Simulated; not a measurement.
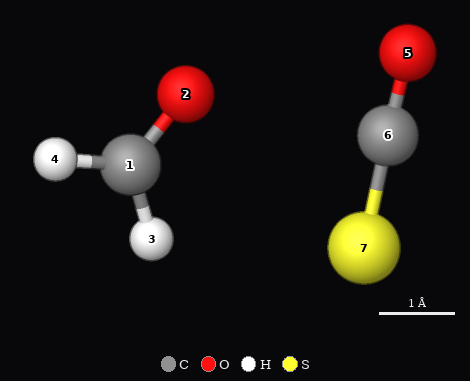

Fig. 1: The structure as given in the input (ball-and-stick view, seen at a tilt; atoms are numbered from 1 in the order of the input). Bond lengths as drawn: C–H 1.11 Å, C–O 1.15 to 1.20 Å and C–S 1.56 Å.

# Single-point calculation, with input and output: C2H2O2S

System: C2H2O2S, SMILES C=O.O=C=S.
Method: RKS PBE0-D4/def2-TZVPPD.

The geometry is a complex of two molecules. The geometry comes from this level: PBE0-D4/def2-TZVP.

Input file:
```yaml
crystal:
  periodic: [false, false, false]
  atoms:
    - {symbol: C, position_ang: [0.076153, -0.054591, -1.596532]}
    - {symbol: O, position_ang: [0.933782, -0.228884, -0.781216]}
    - {symbol: H, position_ang: [-0.965268, 0.188102, -1.305752]}
    - {symbol: H, position_ang: [0.279465, -0.126141, -2.683327]}
    - {symbol: O, position_ang: [1.107421, -0.195108, 2.448166]}
    - {symbol: C, position_ang: [0.024795, 0.044237, 2.144192]}
    - {symbol: S, position_ang: [-1.456349, 0.372384, 1.774370]}
basis:
  gaussian: {orbitals: "def2-TZVPPD.json"}
hamiltonian: {xc: pbe0, dispersion: d4}
output: {orbitals: {seedname: orbitals}}
```

Launched with:
```bash
dft run in.yaml --threads 4 --pin off --events-out ev --progress --plain --max-ram 9574MiB
```

What the program printed:
```
Functional definition: PBE0
  name "PBE0"
  cite "Adamo & Barone, J. Chem. Phys. 110, 6158 (1999) doi:10.1063/1.478522"
  cite "Perdew, Burke & Ernzerhof, Phys. Rev. Lett. 77, 3865 (1996) doi:10.1103/PhysRevLett.77.3865"
  parent pbe
  parameter a = 0.25
  parameter kappa = 0.804
  parameter beta = 0.06672455060314922
  exchange = (1 - a)*pbe_x(kappa = kappa, mu = beta*pi^2/3) + a*exact_x
  correlation = pbe_c(beta = beta)
1190 factors; their error is unknown
mean field evaluation 1: about -17021.2790 eV, gradient 5.9e1 eV
mean field evaluation 2: about -16998.3857 eV, gradient 1.2e2 eV
mean field evaluation 4: about -17027.6343 eV, gradient 7.6e0 eV
mean field evaluation 8: about -17027.7413 eV, gradient 8.0e-2 eV
mean field evaluation 16: about -17027.7851 eV, gradient 6.3e-5 eV
mean field -17027.78513490 eV, -625.7595618604 hartree, gradient 6.3e-5 eV, S^2 0.000000; 0 other end points of the search recorded, 0 dependent functions left out
reference -17027.78518292 eV, -625.7595636248 hartree; 23, 23 occupied and 216, 216 virtual orbitals, 1190 factors
Total energy: -17027.89017255 eV, -625.7634219226 hartree
```

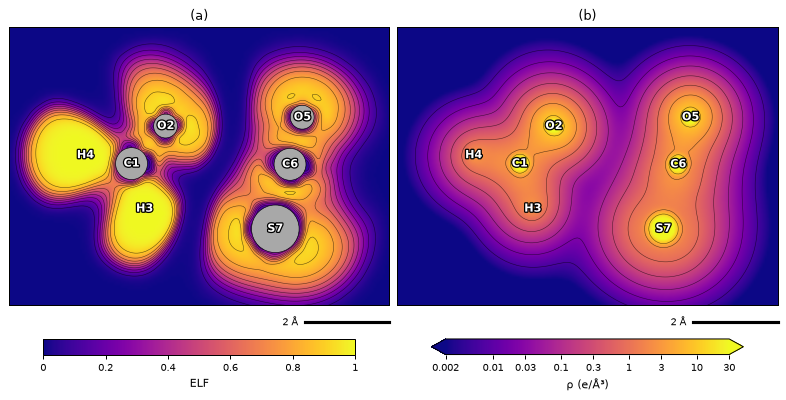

Fig. 2: (a) electron localisation function; (b) total electron density on the molecular plane. Grey discs, where drawn, cover atomic cores.

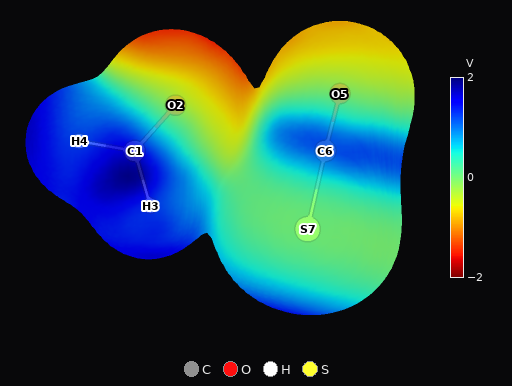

Fig. 3: The electrostatic potential painted on the density surface at 0.004 e/bohr³, seen face on; red is negative and blue positive.

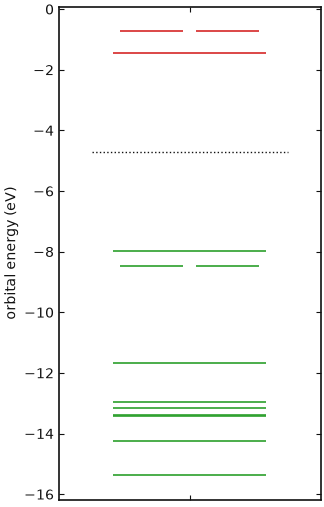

Fig. 4: Orbital energies near the frontier; the dotted line parts filled from empty levels, and levels within 0.02 eV of each other stand side by side. Highest filled −7.97 eV, lowest empty −1.45 eV, 6.52 eV apart.

Summary:

- outcome: converged
- total energy: −17027.8902 eV
- mean-field energy: −17027.7852 eV
- dispersion energy: −0.1050 eV
- SCF solution under orbital rotations: stable
- HOMO: −7.97 eV
- LUMO: −1.45 eV
- hardware: 4 threads of Intel Xeon @ 2.50GHz, 15 GiB of memory available, shared host
- wall time: 2.5 s (CPU time 8.5 s)
- peak memory: 0.53 GiB
